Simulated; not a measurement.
# Si4H9F: geometry relaxation (part 1 of 2)

- system: Si4H9F
- method: RKS PBE0-D4/def2-TZVP

Figures and captions count atoms from 1; the log counts them from 0 in places.

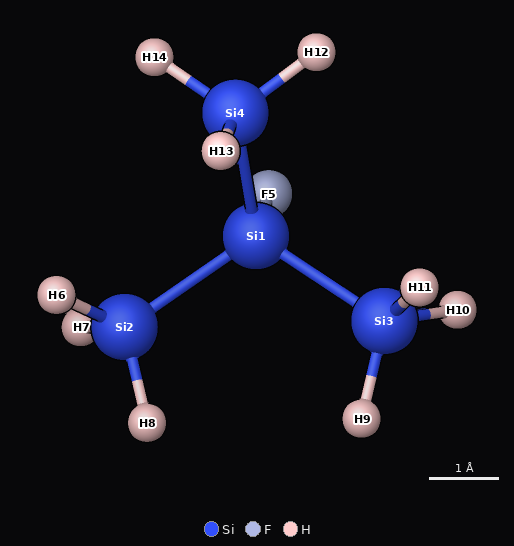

*The structure as given in the input (ball-and-stick view, seen at a tilt; atoms are numbered from 1 in the order of the input).*

## Input file
```yaml
crystal:
  periodic: [false, false, false]
  atoms:
    - {symbol: Si, position_ang: [-0.689148, -0.855620, -0.538032]}
    - {symbol: Si, position_ang: [1.556397, -0.233069, -0.831034]}
    - {symbol: Si, position_ang: [-1.435357, -0.308663, 1.617962]}
    - {symbol: Si, position_ang: [-0.906279, -3.159404, -0.926563]}
    - {symbol: F, position_ang: [-1.589453, -0.105949, -1.662518]}
    - {symbol: H, position_ang: [2.439203, -1.404992, -1.094617]}
    - {symbol: H, position_ang: [1.691989, 0.712399, -1.972355]}
    - {symbol: H, position_ang: [2.091406, 0.434195, 0.393021]}
    - {symbol: H, position_ang: [-0.400700, 0.448970, 2.369124]}
    - {symbol: H, position_ang: [-2.694738, 0.474753, 1.541746]}
    - {symbol: H, position_ang: [-1.714076, -1.560619, 2.381853]}
    - {symbol: H, position_ang: [-2.308433, -3.627732, -0.751245]}
    - {symbol: H, position_ang: [-0.048473, -3.857147, 0.073382]}
    - {symbol: H, position_ang: [-0.443848, -3.543375, -2.288896]}
basis:
  gaussian: {orbitals: def2-TZVP}
hamiltonian: {xc: pbe0, dispersion: d4}
relax: {f_tol: 0.005, max_steps: 200}
```

Run as:
```bash
dft run in.yaml --threads 4 --pin off --events-out ev --progress --plain --max-ram 46080MiB --backend cuda --devices 0, --max-vram 37GiB
```

## Log
```
Functional definition: PBE0
  name "PBE0"
  cite "Adamo & Barone, J. Chem. Phys. 110, 6158 (1999) doi:10.1063/1.478522"
  cite "Perdew, Burke & Ernzerhof, Phys. Rev. Lett. 77, 3865 (1996) doi:10.1103/PhysRevLett.77.3865"
  parent pbe
  parameter a = 0.25
  parameter kappa = 0.804
  parameter beta = 0.06672455060314922
  exchange = (1 - a)*pbe_x(kappa = kappa, mu = beta*pi^2/3) + a*exact_x
  correlation = pbe_c(beta = beta)
1624 factors; their error is unknown
mean field evaluation 1: about -34359.5064 eV, gradient 3.2e1 eV
mean field evaluation 2: about -34357.9642 eV, gradient 4.9e1 eV
mean field evaluation 4: about -34361.2331 eV, gradient 1.3e0 eV
mean field evaluation 8: about -34361.3790 eV, gradient 1.8e-1 eV
mean field -34361.37904917 eV, -1262.7573890777 hartree, gradient 4.2e-5 eV, S^2 0.000000; 0 other end points of the search recorded, 0 dependent functions left out
the calculation of the forces begins
reference -34361.37909312 eV, -1262.7573906928 hartree; 37, 37 occupied and 196, 196 virtual orbitals, 1624 factors
relax step   1: F+E_penalty+E_count = -34361.71100159 eV  Δ(F+E_penalty+E_count) = +0.000e0 eV  max|allowed force component| = 3.308e-1 eV/Å  Δτ_max = 0.0000 Å  (25 SCF iters, accepted)
these checks for a lower state are left out or cut short: starts, cluster_reference, orbital_swaps, neighbouring_geometries, increment
1624 factors; their error is unknown
mean field evaluation 16: about -34361.0115 eV, gradient 8.6e0 eV
mean field -34361.35692186 eV, -1262.7565759142 hartree, gradient 8.0e-6 eV, S^2 0.000000; 0 other end points of the search recorded, 0 dependent functions left out
[... from here on the field's lines of each further geometry are left out, up to the last ...]
relax step   2: F+E_penalty+E_count = -34361.68930341 eV  Δ(F+E_penalty+E_count) = +2.170e-2 eV  max|allowed force component| = 6.135e-1 eV/Å  Δτ_max = 0.1967 Å  (30 SCF iters, rejected (line search))
relax step   3: F+E_penalty+E_count = -34361.72773075 eV  Δ(F+E_penalty+E_count) = -1.673e-2 eV  max|allowed force component| = 1.146e-1 eV/Å  Δτ_max = 0.0982 Å  (29 SCF iters, accepted)
relax step   4: F+E_penalty+E_count = -34361.73229318 eV  Δ(F+E_penalty+E_count) = -4.562e-3 eV  max|allowed force component| = 3.981e-2 eV/Å  Δτ_max = 0.1000 Å  (28 SCF iters, accepted)
relax step   5: F+E_penalty+E_count = -34361.73621751 eV  Δ(F+E_penalty+E_count) = -3.924e-3 eV  max|allowed force component| = 1.576e-1 eV/Å  Δτ_max = 0.1464 Å  (28 SCF iters, accepted)
relax step   6: F+E_penalty+E_count = -34361.73945729 eV  Δ(F+E_penalty+E_count) = -3.240e-3 eV  max|allowed force component| = 1.676e-1 eV/Å  Δτ_max = 0.0647 Å  (28 SCF iters, accepted)
relax step   7: F+E_penalty+E_count = -34361.74459073 eV  Δ(F+E_penalty+E_count) = -5.133e-3 eV  max|allowed force component| = 2.825e-1 eV/Å  Δτ_max = 0.1784 Å  (27 SCF iters, accepted)
relax step   8: F+E_penalty+E_count = -34361.75048917 eV  Δ(F+E_penalty+E_count) = -5.898e-3 eV  max|allowed force component| = 2.150e-1 eV/Å  Δτ_max = 0.0835 Å  (27 SCF iters, accepted)
relax step   9: F+E_penalty+E_count = -34361.76544639 eV  Δ(F+E_penalty+E_count) = -1.496e-2 eV  max|allowed force component| = 1.431e-2 eV/Å  Δτ_max = 0.1454 Å  (27 SCF iters, accepted)
relax step  10: F+E_penalty+E_count = -34361.77378068 eV  Δ(F+E_penalty+E_count) = -8.334e-3 eV  max|allowed force component| = 1.473e-1 eV/Å  Δτ_max = 0.1953 Å  (28 SCF iters, accepted)
relax step  11: F+E_penalty+E_count = -34361.77729641 eV  Δ(F+E_penalty+E_count) = -3.516e-3 eV  max|allowed force component| = 2.297e-1 eV/Å  Δτ_max = 0.1197 Å  (27 SCF iters, accepted)
relax step  12: F+E_penalty+E_count = -34361.78358481 eV  Δ(F+E_penalty+E_count) = -6.288e-3 eV  max|allowed force component| = 1.333e-1 eV/Å  Δτ_max = 0.0559 Å  (28 SCF iters, accepted)
relax step  13: F+E_penalty+E_count = -34361.79174536 eV  Δ(F+E_penalty+E_count) = -8.161e-3 eV  max|allowed force component| = 5.986e-2 eV/Å  Δτ_max = 0.1183 Å  (28 SCF iters, accepted)
relax step  14: F+E_penalty+E_count = -34361.79487267 eV  Δ(F+E_penalty+E_count) = -3.127e-3 eV  max|allowed force component| = 2.143e-1 eV/Å  Δτ_max = 0.1954 Å  (28 SCF iters, accepted)
relax step  15: F+E_penalty+E_count = -34361.79819099 eV  Δ(F+E_penalty+E_count) = -3.318e-3 eV  max|allowed force component| = 1.251e-1 eV/Å  Δτ_max = 0.0401 Å  (28 SCF iters, accepted)
relax step  16: F+E_penalty+E_count = -34361.80305734 eV  Δ(F+E_penalty+E_count) = -4.866e-3 eV  max|allowed force component| = 6.870e-3 eV/Å  Δτ_max = 0.0778 Å  (27 SCF iters, accepted)
relax step  17: F+E_penalty+E_count = -34361.80448756 eV  Δ(F+E_penalty+E_count) = -1.430e-3 eV  max|allowed force component| = 7.452e-2 eV/Å  Δτ_max = 0.1027 Å  (28 SCF iters, accepted)
relax step  18: F+E_penalty+E_count = -34361.80543995 eV  Δ(F+E_penalty+E_count) = -9.524e-4 eV  max|allowed force component| = 5.305e-2 eV/Å  Δτ_max = 0.0536 Å  (27 SCF iters, accepted)
relax step  19: F+E_penalty+E_count = -34361.80616816 eV  Δ(F+E_penalty+E_count) = -7.282e-4 eV  max|allowed force component| = 4.106e-2 eV/Å  Δτ_max = 0.0611 Å  (27 SCF iters, accepted)
relax step  20: F+E_penalty+E_count = -34361.80646513 eV  Δ(F+E_penalty+E_count) = -2.970e-4 eV  max|allowed force component| = 2.717e-2 eV/Å  Δτ_max = 0.0461 Å  (27 SCF iters, accepted)
relax step  21: F+E_penalty+E_count = -34361.80655912 eV  Δ(F+E_penalty+E_count) = -9.399e-5 eV  max|allowed force component| = 2.638e-2 eV/Å  Δτ_max = 0.0406 Å  (27 SCF iters, accepted)
relax step  22: F+E_penalty+E_count = -34361.80662249 eV  Δ(F+E_penalty+E_count) = -6.337e-5 eV  max|allowed force component| = 1.037e-2 eV/Å  Δτ_max = 0.0061 Å  (24 SCF iters, accepted)
relax step  23: F+E_penalty+E_count = -34361.80666062 eV  Δ(F+E_penalty+E_count) = -3.813e-5 eV  max|allowed force component| = 4.528e-3 eV/Å  Δτ_max = 0.0067 Å  (23 SCF iters, accepted)
relax step  24: F+E_penalty+E_count = -34361.80668770 eV  Δ(F+E_penalty+E_count) = -2.708e-5 eV  max|allowed force component| = 7.806e-3 eV/Å  Δτ_max = 0.0081 Å  (23 SCF iters, accepted)
relax step  25: F+E_penalty+E_count = -34361.80670696 eV  Δ(F+E_penalty+E_count) = -1.925e-5 eV  max|allowed force component| = 1.078e-2 eV/Å  Δτ_max = 0.0106 Å  (23 SCF iters, accepted)
relax step  26: F+E_penalty+E_count = -34361.80671992 eV  Δ(F+E_penalty+E_count) = -1.296e-5 eV  max|allowed force component| = 9.198e-3 eV/Å  Δτ_max = 0.0086 Å  (23 SCF iters, accepted)
the calculation of the forces begins
reference -34361.47344682 eV, -1262.7608581273 hartree; 37, 37 occupied and 196, 196 virtual orbitals, 1624 factors
relax step  27: F+E_penalty+E_count = -34361.80672870 eV  Δ(F+E_penalty+E_count) = -8.781e-6 eV  max|allowed force component| = 3.426e-3 eV/Å  Δτ_max = 0.0071 Å  (23 SCF iters, accepted)
1624 factors; their error is unknown
mean field evaluation 192: about -34361.3311 eV, gradient 1.6e-1 eV
```

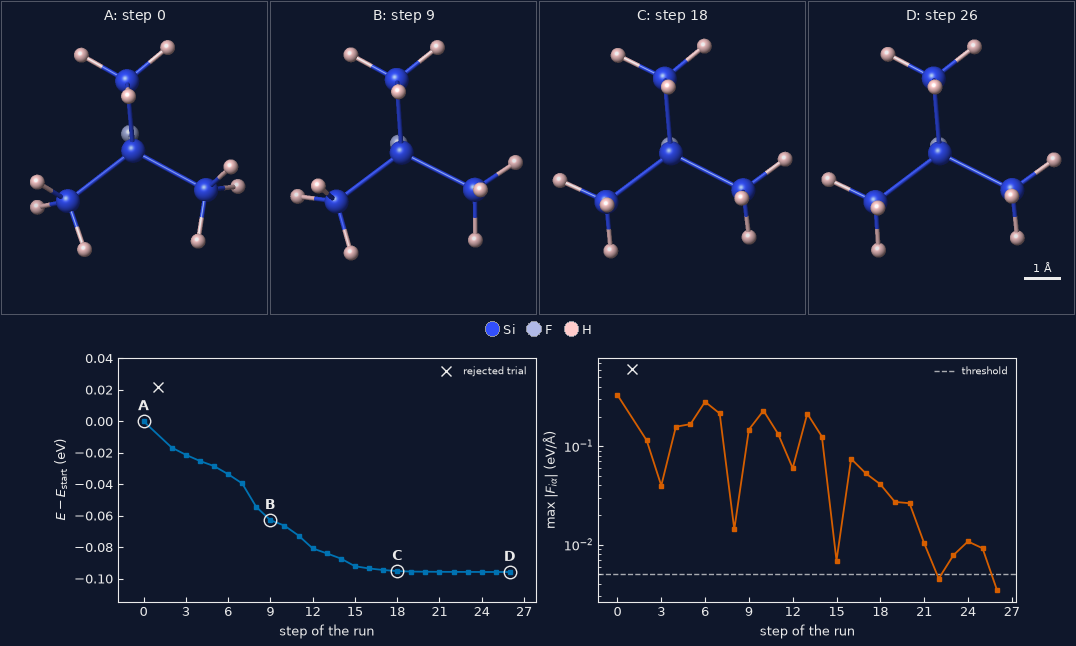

*Frames of the relaxation (ball-and-stick view, seen at a tilt) above the curves, on which the letters mark them (the first geometry is step 0 here and step 1 in the log).*

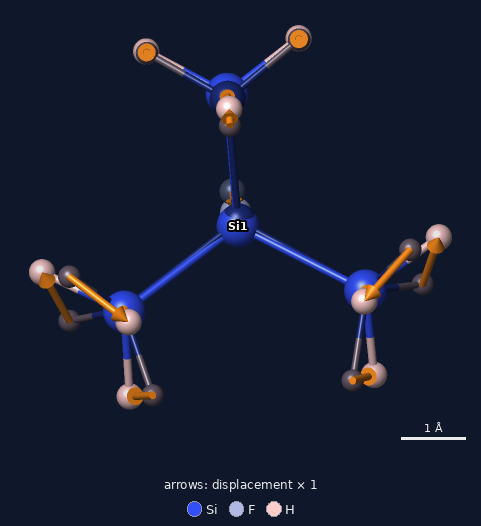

*Start (faint) and end (solid) with the displacements as orange arrows, at true length (ball-and-stick view, seen at a tilt). The two geometries are laid on each other by the best rigid fit.*

After 26 geometry steps the energy has fallen by 0.096 eV. The largest force component goes from 0.33 to 0.0034 eV/Å. The line search rejected the trial step at point 1 (counted from 0) and went back. The largest move after the best rigid fit is that of H7, 1.33 Å. Largest moves by element: H 1.33 Å, F 0.35 Å, Si 0.30 Å. Among the angles that change: Si1–Si2–H6 112.3° → 107.5°, Si4–Si1–F5 106.7° → 109.3°, Si1–Si3–H11 109.5° → 107.5°. (Atoms are counted from 1 in the order of the input.)

```
mean field -34361.47340185 eV, -1262.7608564746 hartree, gradient 1.8e-5 eV, S^2 0.000000; 1 other end points of the search recorded, 0 dependent functions left out
the calculation of the forces begins
reference -34361.47344682 eV, -1262.7608581273 hartree; 37, 37 occupied and 196, 196 virtual orbitals, 1624 factors
Total energy: -34361.80677367 eV, -1262.7731076633 hartree
Atom 0 at    -0.660338    -0.769968    -0.521012 Å, force    -0.003171     0.001871    -0.003426 eV/Å
Atom 1 at     1.632249    -0.317451    -0.719838 Å, force     0.001063     0.000700     0.000270 eV/Å
Atom 2 at    -1.338087    -0.443823     1.700391 Å, force    -0.000141     0.000148     0.002120 eV/Å
Atom 3 at    -1.087727    -2.986863    -1.156063 Å, force     0.000239    -0.000060    -0.000740 eV/Å
Atom 4 at    -1.489334     0.232509    -1.486715 Å, force     0.002564    -0.002985     0.003279 eV/Å
Atom 5 at     2.353121    -1.257156     0.182265 Å, force    -0.000717     0.000029    -0.000232 eV/Å
Atom 6 at     2.103669    -0.530379    -2.114279 Å, force    -0.000447    -0.000122     0.000172 eV/Å
Atom 7 at     1.941146     1.078152    -0.308728 Å, force     0.000343    -0.000581    -0.000202 eV/Å
Atom 8 at    -1.070162     0.950043     2.144752 Å, force    -0.000216    -0.000503     0.000210 eV/Å
Atom 9 at    -2.785905    -0.739562     1.869481 Å, force     0.001173     0.000368    -0.000164 eV/Å
Atom 10 at    -0.551696    -1.380732     2.549250 Å, force    -0.000937     0.001108    -0.001438 eV/Å
Atom 11 at    -2.533305    -3.312196    -1.026869 Å, force     0.001357    -0.000644    -0.000397 eV/Å
Atom 12 at    -0.310475    -3.870611    -0.244203 Å, force    -0.000634     0.000806    -0.000873 eV/Å
Atom 13 at    -0.654664    -3.238216    -2.556603 Å, force    -0.000476    -0.000135     0.001421 eV/Å
Dipole moment:     0.108912    -0.131629     0.126262 e Å
```

## Trajectory as extended XYZ (Å, eV, eV/Å), 27 frames, from step=1 to step=27
```
14
Properties=species:S:1:pos:R:3:forces:R:3 step=1 energy=-34361.71100
Si   -0.6891   -0.8556   -0.5380   -0.0850  -0.1781  -0.3145
Si    1.5564   -0.2331   -0.8310    0.3308   0.1267   0.0612
Si   -1.4354   -0.3087    1.6180   -0.0915  -0.1238   0.1739
Si   -0.9063   -3.1594   -0.9266    0.0261  -0.0978   0.0765
F    -1.5895   -0.1059   -1.6625    0.0656   0.0683   0.1598
H     2.4392   -1.4050   -1.0946   -0.1106  -0.0361  -0.0147
H     1.6920    0.7124   -1.9724   -0.0644  -0.0112  -0.0069
H     2.0914    0.4342    0.3930   -0.0862  -0.0208  -0.0448
H    -0.4007    0.4490    2.3691   -0.0064   0.0613  -0.0283
H    -2.6947    0.4748    1.5417   -0.0030   0.0573  -0.0129
H    -1.7141   -1.5606    2.3819    0.0253   0.0361  -0.0646
H    -2.3084   -3.6277   -0.7512    0.0041   0.0391   0.0058
H    -0.0485   -3.8571    0.0734   -0.0070   0.0156  -0.0037
H    -0.4438   -3.5434   -2.2889    0.0022   0.0634   0.0134
14
Properties=species:S:1:pos:R:3:forces:R:3 step=2 energy=-34361.68930 accepted=F
Si   -0.6743   -0.8823   -0.5611   -0.2432   0.6135   0.0101
Si    1.5730   -0.2290   -0.8387    0.0018  -0.0802   0.0020
Si   -1.4463   -0.3312    1.5949    0.0731  -0.1178   0.0387
Si   -0.8946   -3.1899   -0.9027   -0.1063   0.0520  -0.2194
F    -1.5696    0.0601   -1.5589    0.2498  -0.5181   0.1100
H     2.4049   -1.4357   -1.1096    0.0331   0.0606   0.0107
H     1.6738    0.7099   -1.9892    0.0081  -0.0256   0.0170
H     2.0799    0.4410    0.3922   -0.0039  -0.0299  -0.0531
H    -0.4177    0.4541    2.3277   -0.0137   0.0035   0.0404
H    -2.6971    0.4676    1.5060   -0.0048  -0.0194  -0.0268
H    -1.7186   -1.5870    2.3489   -0.0044   0.0425   0.0539
H    -2.3024   -3.6387   -0.7265    0.0236  -0.0078  -0.0044
H    -0.0362   -3.8826    0.0995    0.0018   0.0963   0.0007
H    -0.4265   -3.5424   -2.2707   -0.0151  -0.0696   0.0201
14
Properties=species:S:1:pos:R:3:forces:R:3 step=3 energy=-34361.72773
Si   -0.6684   -0.8611   -0.5435    0.0217  -0.0021   0.1146
Si    1.5877   -0.2381   -0.8291   -0.0114  -0.0093  -0.0061
Si   -1.4446   -0.3284    1.6223    0.0018  -0.0031  -0.0384
Si   -0.9139   -3.1572   -0.9217    0.0041  -0.0066  -0.0182
F    -1.5519   -0.0488   -1.6285   -0.0392   0.0504  -0.0292
H     2.4262   -1.4405   -1.0821    0.0104  -0.0086  -0.0058
H     1.6854    0.6788   -1.9956    0.0107  -0.0009  -0.0100
H     2.1129    0.4521    0.3787   -0.0051   0.0044   0.0098
H    -0.4650    0.5211    2.3519   -0.0107   0.0045  -0.0064
H    -2.7419    0.3946    1.5254    0.0117  -0.0215   0.0009
H    -1.6440   -1.5839    2.3981    0.0039   0.0121  -0.0010
H    -2.3216   -3.6025   -0.7433   -0.0046   0.0036   0.0020
H    -0.0553   -3.8608    0.0705    0.0046   0.0057   0.0087
H    -0.4574   -3.5115   -2.2911    0.0020  -0.0287  -0.0207
14
Properties=species:S:1:pos:R:3:forces:R:3 step=4 energy=-34361.73229
Si   -0.6632   -0.8507   -0.5386    0.0254  -0.0082   0.0398
Si    1.5982   -0.2482   -0.8283   -0.0140  -0.0091   0.0028
Si   -1.4434   -0.3351    1.6238   -0.0026   0.0026   0.0011
Si   -0.9236   -3.1446   -0.9339    0.0015  -0.0024   0.0043
F    -1.5430   -0.0089   -1.6050   -0.0244   0.0304  -0.0358
H     2.4284   -1.4617   -1.0580    0.0055   0.0006   0.0007
H     1.7057    0.6469   -2.0113    0.0099  -0.0056  -0.0011
H     2.1221    0.4597    0.3704    0.0007   0.0020  -0.0018
H    -0.5157    0.5859    2.3348   -0.0127  -0.0009  -0.0091
H    -2.7837    0.3038    1.5230    0.0086  -0.0200   0.0031
H    -1.5616   -1.5897    2.4165    0.0092   0.0086   0.0071
H    -2.3338   -3.5799   -0.7505   -0.0044  -0.0005  -0.0048
H    -0.0711   -3.8441    0.0676    0.0006   0.0037  -0.0007
H    -0.4669   -3.5196   -2.2987   -0.0035  -0.0013  -0.0054
14
Properties=species:S:1:pos:R:3:forces:R:3 step=5 energy=-34361.73622
Si   -0.6574   -0.8360   -0.5323    0.0205  -0.0267  -0.0247
Si    1.6118   -0.2631   -0.8244    0.0005  -0.0078   0.0008
Si   -1.4427   -0.3443    1.6280   -0.0632   0.0730   0.1326
Si   -0.9402   -3.1264   -0.9466    0.0125   0.0044   0.0071
F    -1.5260    0.0359   -1.5852   -0.0092   0.0084  -0.0205
H     2.4300   -1.4925   -1.0176   -0.0078   0.0180   0.0104
H     1.7362    0.5972   -2.0331    0.0019  -0.0193   0.0207
H     2.1375    0.4733    0.3572   -0.0017  -0.0052  -0.0154
H    -0.5884    0.6824    2.3038   -0.1084  -0.1109  -0.0659
H    -2.8449    0.1708    1.5261    0.1576  -0.0740   0.0289
H    -1.4382   -1.5920    2.4535    0.0147   0.1212  -0.0636
H    -2.3532   -3.5546   -0.7654   -0.0015   0.0036  -0.0076
H    -0.0940   -3.8305    0.0581   -0.0063   0.0050  -0.0120
H    -0.4819   -3.5066   -2.3104   -0.0096   0.0104   0.0092
14
Properties=species:S:1:pos:R:3:forces:R:3 step=6 energy=-34361.73946
Si   -0.6559   -0.8329   -0.5335    0.0080   0.0238  -0.0190
Si    1.6164   -0.2700   -0.8206   -0.0060  -0.0161  -0.0016
Si   -1.4412   -0.3434    1.6281   -0.0702   0.0636   0.1500
Si   -0.9454   -3.1210   -0.9529   -0.0072   0.0108   0.0000
F    -1.5194    0.0504   -1.5827    0.0082  -0.0202  -0.0050
H     2.4286   -1.5067   -0.9928   -0.0044   0.0220   0.0113
H     1.7496    0.5721   -2.0410    0.0036  -0.0185   0.0211
H     2.1392    0.4805    0.3532    0.0005  -0.0036  -0.0144
H    -0.6275    0.7244    2.2911   -0.0996  -0.1212  -0.0816
H    -2.8656    0.1114    1.5407    0.1676  -0.0723   0.0170
H    -1.3761   -1.5823    2.4652    0.0099   0.1231  -0.0689
H    -2.3616   -3.5398   -0.7743    0.0021  -0.0042  -0.0061
H    -0.1027   -3.8316    0.0499   -0.0064   0.0050  -0.0121
H    -0.4899   -3.4973   -2.3186   -0.0061   0.0077   0.0091
14
Properties=species:S:1:pos:R:3:forces:R:3 step=7 energy=-34361.74459
Si   -0.6558   -0.8241   -0.5347   -0.0767   0.0708  -0.0173
Si    1.6245   -0.2875   -0.8026    0.0104  -0.0288  -0.0178
Si   -1.4365   -0.3447    1.6318   -0.0784   0.0497   0.2069
Si   -0.9678   -3.1048   -0.9693   -0.0070   0.0174  -0.0491
F    -1.5071    0.0744   -1.5858    0.0615  -0.0688   0.0653
H     2.4270   -1.5397   -0.9083   -0.0181   0.0458   0.0143
H     1.7870    0.5010   -2.0560    0.0016  -0.0272   0.0375
H     2.1343    0.5071    0.3481   -0.0043  -0.0066  -0.0209
H    -0.7108    0.8296    2.2240   -0.1464  -0.1936  -0.0838
H    -2.9097   -0.0452    1.5841    0.2825  -0.0727   0.0205
H    -1.2073   -1.5455    2.5099   -0.0283   0.2321  -0.1620
H    -2.3871   -3.5197   -0.8051    0.0097   0.0043   0.0055
H    -0.1279   -3.8366    0.0191   -0.0053  -0.0023  -0.0053
H    -0.5141   -3.4505   -2.3433   -0.0013  -0.0202   0.0061
14
Properties=species:S:1:pos:R:3:forces:R:3 step=8 energy=-34361.75049
Si   -0.6581   -0.8260   -0.5356   -0.0032   0.1462  -0.0212
Si    1.6254   -0.2968   -0.7916   -0.0124  -0.0281  -0.0242
Si   -1.4263   -0.3313    1.6333   -0.1004  -0.0144   0.1803
Si   -0.9732   -3.1017   -0.9896   -0.0481  -0.0081   0.0236
F    -1.4979    0.0802   -1.5884    0.0413  -0.0589   0.0522
H     2.4268   -1.5503   -0.8742   -0.0042   0.0339   0.0124
H     1.7933    0.4735   -2.0546    0.0133  -0.0199   0.0233
H     2.1277    0.5153    0.3492    0.0031  -0.0010  -0.0089
H    -0.7667    0.8780    2.2279   -0.0838  -0.1804  -0.1313
H    -2.9096   -0.1086    1.6050    0.2150  -0.0510   0.0096
H    -1.1296   -1.5149    2.5079   -0.0289   0.1793  -0.1083
H    -2.3958   -3.5001   -0.8153    0.0043  -0.0134  -0.0077
H    -0.1395   -3.8390   -0.0006    0.0008  -0.0067  -0.0009
H    -0.5279   -3.4646   -2.3615    0.0031   0.0223   0.0013
```

The PBE0-D4/def2-TZVP relaxation behind this (14 atoms in its input) took 37 s on one NVIDIA H100 GPU, with 4 threads of AMD EPYC 7R13. The host and GPU were shared, so the time is rough. The program was a development build.
